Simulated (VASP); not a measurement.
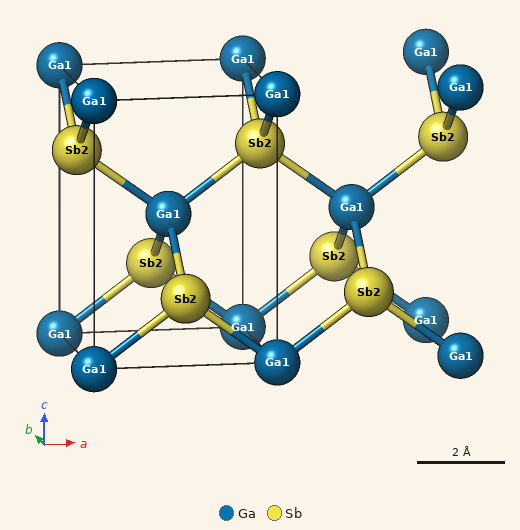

The input geometry (ball-and-stick view of the cell 2 times as large as that of the calculation, set on its symmetry axes, repeated 2 × 1 × 1, seen slightly off an axis; atoms are numbered from 1 in the order of the input).

## Run report: GaSb, single-point calculation

GaSb (2 atoms in the cell), computed with DFT, r2SCAN, plane waves, PAW (VASP 6.6.1).

The structure derives from an entry of the Crystallography Open Database. The geometry comes from this level: r2SCAN (a point of a series of strains). It belongs to a series of runs on one base structure; here: uniaxial_z strain +3.7%.

### INCAR
```
ENCUT = 520.000000
SIGMA = 0.020000
EDIFF = 1.00e-07
ALGO = Normal
METAGGA = R2SCAN
PREC = Accurate
IBRION = -1
ISIF = 2
ISMEAR = -1
NBANDS = 16
NELM = 120
NSW = 0
LASPH = .TRUE.
LCHARG = .TRUE.
LELF = .TRUE.
LWAVE = .FALSE.
LREAL = .FALSE.
```

### KPOINTS
```
KPOINTS created by Atomic Simulation Environment
0
Gamma
8 8 8
0 0 0
```

### KPOINTS_OPT
```
special points
7
Reciprocal
0.0000000000 0.0000000000 0.0000000000 1
-0.5000000000 -0.5000000000 0.0000000000 1
-0.3750000000 -0.3750000000 0.2500000000 1
-0.3750000000 0.0000000000 0.3750000000 1
0.0000000000 0.0000000000 0.5000000000 1
-0.5000000000 -0.2500000000 0.2500000000 1
-0.0161130000 -0.0161130000 0.0000000000 1
```

### POSCAR
```
Ga Sb
 1.0000000000000000
     0.0000000000000000    3.0658848221000001    3.1802423260000001
     3.0658848221000001    0.0000000000000000    3.1802423260000001
     3.0658848221000001    3.0658848221000001    0.0000000000000000
 Ga  Sb
   1   1
Cartesian
  0.0000000000000000  0.0000000000000000  0.0000000000000000
  1.5329424110500001  1.5329424110500001  1.5901211629999998
```

Hardware: 1 CPU thread, shared host.

Launch command:
```bash
mpirun -np 1 vasp_std
```

### OSZICAR
```
N       E                     dE             d eps       ncg     rms          rms(c)
DAV:   1     0.545848772064E+02    0.54585E+02   -0.88220E+03  1912   0.140E+03
DAV:   2    -0.325898466123E+02   -0.87175E+02   -0.83859E+02  2216   0.316E+02
DAV:   3    -0.393080634822E+02   -0.67182E+01   -0.67029E+01  2264   0.679E+01
DAV:   4    -0.394302473325E+02   -0.12218E+00   -0.12217E+00  2400   0.103E+01
DAV:   5    -0.394327480613E+02   -0.25007E-02   -0.25007E-02  2384   0.130E+00    0.275E+00
DAV:   6    -0.375790867490E+02    0.18537E+01   -0.33889E-01  2168   0.850E+00    0.191E+00
DAV:   7    -0.375801561344E+02   -0.10694E-02   -0.69273E-02  2280   0.293E+00    0.508E-01
DAV:   8    -0.375812423810E+02   -0.10862E-02   -0.60236E-03  2304   0.893E-01    0.156E-01
DAV:   9    -0.375810573988E+02    0.18498E-03   -0.55920E-03  2440   0.115E+00    0.618E-02
DAV:  10    -0.375808644685E+02    0.19293E-03   -0.46412E-04  2440   0.338E-01    0.287E-02
DAV:  11    -0.375808399569E+02    0.24512E-04   -0.10698E-04  2568   0.161E-01    0.862E-03
DAV:  12    -0.375808407810E+02   -0.82409E-06   -0.11638E-05  2216   0.399E-02    0.675E-03
DAV:  13    -0.375808373417E+02    0.34393E-05   -0.77012E-06  2584   0.491E-02    0.507E-04
DAV:  14    -0.375808376678E+02   -0.32612E-06   -0.36419E-07  2344   0.573E-03    0.309E-04
DAV:  15    -0.375808380415E+02   -0.37368E-06   -0.39993E-08  1296   0.321E-03    0.254E-04
DAV:  16    -0.375808380705E+02   -0.29062E-07   -0.18730E-08  1160   0.229E-03
   1 F= -.37580838E+02 E0= -.37580774E+02  d E =-.128039E-03
       N       E                     dE             ncg
DAV:   1     0.237096820201E+04   -0.32798E+04      224
DAV:   2     0.176541131606E+04   -0.60556E+03      248
DAV:   3     0.171895947229E+04   -0.46452E+02      248
DAV:   4     0.171804938711E+04   -0.91009E+00      320
DAV:   5     0.171803144451E+04   -0.17943E-01      256
DAV:   6     0.171803052083E+04   -0.92368E-03      376
DAV:   7     0.171803051796E+04   -0.28670E-05      280
DAV:   8     0.171803051793E+04   -0.34010E-07      280
```

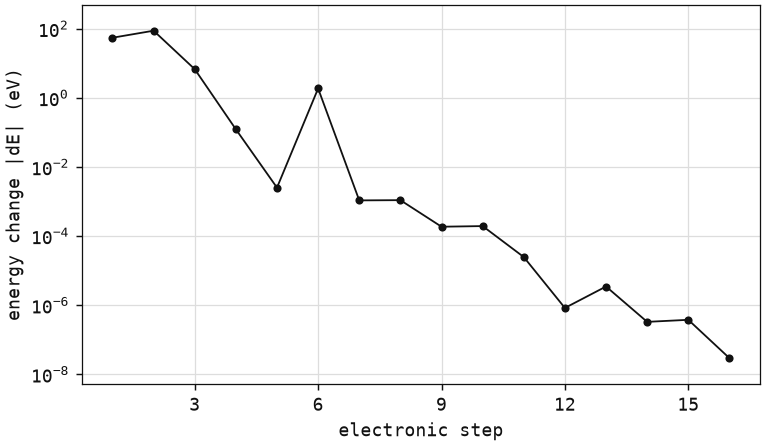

Convergence of the self-consistent field: energy change |dE| against the electronic step. It takes 16 electronic steps. The density is held fixed in the first few steps, and dE rises again when its update begins.

### Parts of OUTCAR
```
k-points           NKPTS =     59   k-points in BZ     NKDIM =     59   number of bands    NBANDS=     16

   NELECT =      18.0000    total number of electrons

   dimension x,y,z NGX =    36 NGY =   36 NGZ =   32
   dimension x,y,z NGXF=    72 NGYF=   72 NGZF=   64

  energy-cutoff  :      520.00
  volume of cell :       59.79
      direct lattice vectors                 reciprocal lattice vectors
     0.000000000  3.065884822  3.180242326    -0.163085057  0.163085057  0.157220724
     3.065884822  0.000000000  3.180242326     0.163085057 -0.163085057  0.157220724
     3.065884822  3.065884822  0.000000000     0.163085057  0.163085057 -0.157220724

 k-points in reciprocal lattice and weights: KPOINTS created by Atomic Simulation Env
   0.00000000  0.00000000  0.00000000       0.002
   0.12500000  0.00000000  0.00000000       0.016
   0.25000000  0.00000000  0.00000000       0.016
   0.37500000  0.00000000  0.00000000       0.016
   0.50000000  0.00000000  0.00000000       0.008
   0.12500000  0.12500000  0.00000000       0.004
   0.25000000  0.12500000  0.00000000       0.016
   0.37500000  0.12500000  0.00000000       0.016
   0.50000000  0.12500000  0.00000000       0.016
  -0.37500000  0.12500000  0.00000000       0.016
  -0.25000000  0.12500000  0.00000000       0.016
  -0.12500000  0.12500000  0.00000000       0.008
   0.25000000  0.25000000  0.00000000       0.004
   0.37500000  0.25000000  0.00000000       0.016
   0.50000000  0.25000000  0.00000000       0.016
  -0.37500000  0.25000000  0.00000000       0.016
  -0.25000000  0.25000000  0.00000000       0.008
   0.37500000  0.37500000  0.00000000       0.004
   0.50000000  0.37500000  0.00000000       0.016
  -0.37500000  0.37500000  0.00000000       0.008
   0.50000000  0.50000000  0.00000000       0.002
   0.12500000  0.00000000  0.12500000       0.008
   0.25000000  0.00000000  0.12500000       0.031
   0.37500000  0.00000000  0.12500000       0.031
   0.50000000  0.00000000  0.12500000       0.031
  -0.37500000 -0.00000000  0.12500000       0.031
  -0.25000000 -0.00000000  0.12500000       0.031
  -0.12500000 -0.00000000  0.12500000       0.016
   0.37500000  0.25000000  0.12500000       0.016
   0.50000000  0.25000000  0.12500000       0.031
  -0.37500000  0.25000000  0.12500000       0.031
  -0.25000000  0.25000000  0.12500000       0.031
  -0.12500000  0.25000000  0.12500000       0.016
   0.50000000  0.37500000  0.12500000       0.016
  -0.37500000  0.37500000  0.12500000       0.031
  -0.25000000  0.37500000  0.12500000       0.016
  -0.37500000  0.50000000  0.12500000       0.008
   0.25000000  0.00000000  0.25000000       0.008
   0.37500000  0.00000000  0.25000000       0.031
   0.50000000  0.00000000  0.25000000       0.031
  -0.37500000 -0.00000000  0.25000000       0.031
  -0.25000000 -0.00000000  0.25000000       0.016
   0.37500000  0.12500000  0.25000000       0.016
   0.50000000  0.12500000  0.25000000       0.031
  -0.37500000  0.12500000  0.25000000       0.016
  -0.37500000  0.37500000  0.25000000       0.016
  -0.25000000  0.37500000  0.25000000       0.031
  -0.12500000  0.37500000  0.25000000       0.016
  -0.25000000  0.50000000  0.25000000       0.008
   0.37500000  0.00000000  0.37500000       0.008
   0.50000000  0.00000000  0.37500000       0.031
  -0.37500000 -0.00000000  0.37500000       0.016
   0.50000000  0.12500000  0.37500000       0.016
  -0.37500000  0.12500000  0.37500000       0.031
  -0.25000000  0.12500000  0.37500000       0.016
  -0.12500000  0.50000000  0.37500000       0.008
   0.50000000  0.00000000  0.50000000       0.004
  -0.37500000  0.12500000  0.50000000       0.008
  -0.25000000  0.25000000  0.50000000       0.004

 E-fermi :   4.3525

 k-point     1 :       0.0000    0.0000    0.0000
  band No.  band energies     occupation
      1     -11.1750      2.00000
      2     -11.1700      2.00000
      3     -11.1699      2.00000
      4     -11.1242      2.00000
      5     -11.1192      2.00000
      6      -7.3759      2.00000
      7       4.0960      1.99999
      8       4.3235      1.61921
      9       4.3236      1.61865
     10       4.3622      0.76219
     11       7.2094      0.00000
     12       7.2095      0.00000
     13       7.3307      0.00000
     14      10.5432      0.00000
     15      12.8603      0.00000
     16      13.4935      0.00000

 k-point     2 :       0.1250    0.0000    0.0000
  band No.  band energies     occupation
      1     -11.1763      2.00000
      2     -11.1707      2.00000
      3     -11.1683      2.00000
      4     -11.1245      2.00000
      5     -11.1193      2.00000
      6      -7.2157      2.00000
      7       2.2510      2.00000
      8       3.9173      2.00000
      9       4.0909      2.00000
     10       5.3924      0.00000
     11       7.5572      0.00000
     12       7.5807      0.00000
     13       7.9344      0.00000
     14      11.3370      0.00000
     15      12.2200      0.00000
     16      12.6687      0.00000

 k-point     3 :       0.2500    0.0000    0.0000
  band No.  band energies     occupation
      1     -11.1844      2.00000
      2     -11.1676      2.00000
      3     -11.1645      2.00000
      4     -11.1249      2.00000
      5     -11.1191      2.00000
      6      -6.7607      2.00000
      7       0.2218      2.00000
      8       3.4483      2.00000
      9       3.6734      2.00000
     10       5.2139      0.00000
     11       8.0958      0.00000
     12       8.1314      0.00000
     13       9.6953      0.00000
     14      11.8674      0.00000
     15      12.2602      0.00000
     16      12.3248      0.00000

 k-point     4 :       0.3750    0.0000    0.0000
  band No.  band energies     occupation
      1     -11.1930      2.00000
      2     -11.1643      2.00000
      3     -11.1612      2.00000
      4     -11.1248      2.00000
      5     -11.1185      2.00000
      6      -6.1348      2.00000
      7      -1.4047      2.00000
      8       3.0926      2.00000
      9       3.3608      2.00000
     10       4.9240      0.00000
     11       8.2163      0.00000
     12       8.3517      0.00000
     13      11.2708      0.00000
     14      12.0534      0.00000
     15      13.1442      0.00000
     16      13.3139      0.00000

 k-point     5 :       0.5000    0.0000    0.0000
  band No.  band energies     occupation
      1     -11.1965      2.00000
      2     -11.1631      2.00000
      3     -11.1600      2.00000
      4     -11.1247      2.00000
      5     -11.1181      2.00000
      6      -5.7664      2.00000
      7      -2.1138      2.00000
      8       2.9653      2.00000
      9       3.2499      2.00000
     10       4.8148      0.00000
     11       8.1931      0.00000
     12       8.3562      0.00000
     13      11.1934      0.00000
     14      13.8858      0.00000
     15      14.4567      0.00000
     16      14.6151      0.00000

 [... the levels of 53 k-points are left out ...]

 k-point    59 :      -0.2500    0.2500    0.5000
  band No.  band energies     occupation
      1     -11.2068      2.00000
      2     -11.1561      2.00000
      3     -11.1508      2.00000
      4     -11.1307      2.00000
      5     -11.1177      2.00000
      6      -4.8672      2.00000
      7      -2.4303      2.00000
      8       0.9623      2.00000
      9       1.1999      2.00000
     10       7.8253      0.00000
     11       8.6326      0.00000
     12       8.6789      0.00000
     13       9.1140      0.00000
     14      14.9562      0.00000
     15      14.9642      0.00000
     16      16.4343      0.00000

  Total       -0.4051719     -0.4051719     -1.1020808      0.0000000      0.0000000      0.0000000
  in kB      -10.8579540    -10.8579540    -29.5339922      0.0000000      0.0000000      0.0000000
  external PRESSURE =     -17.0833001 kB  Pullay stress =       0.0000000 kB

 POSITION                                       TOTAL-FORCE (eV/Angst)
 -----------------------------------------------------------------------------------
      0.00000      0.00000      0.00000        -0.000000     -0.000000     -0.000000
      1.53294      1.53294      1.59012         0.000000      0.000000      0.000000
 -----------------------------------------------------------------------------------
    total drift:                               -0.000209     -0.000209     -0.000033

  FREE ENERGIE OF THE ION-ELECTRON SYSTEM (eV)
  ---------------------------------------------------
  free  energy   TOTEN  =       -37.5808380705 eV

  energy  without entropy=      -37.5807100311  energy(sigma->0) =      -37.58077405
```

### Key numbers

| quantity | value |
| --- | --- |
| outcome | converged |
| space group (tolerance 0.01 Å) | I-4m2 (119) |
| electrons treated | 18 |
| free energy | −37.5808 eV |
| Fermi energy | 4.353 eV |
| band gap | 0.04 eV |
| pressure | −1.71 GPa |
| largest force (length of the vector) | under 0.001 eV/Å |
| wall time | 3.8 min |
| peak memory | 0.25 GiB |

Hardware: one MPI rank of Intel Xeon Platinum 8488C. The machine was shared with other jobs.
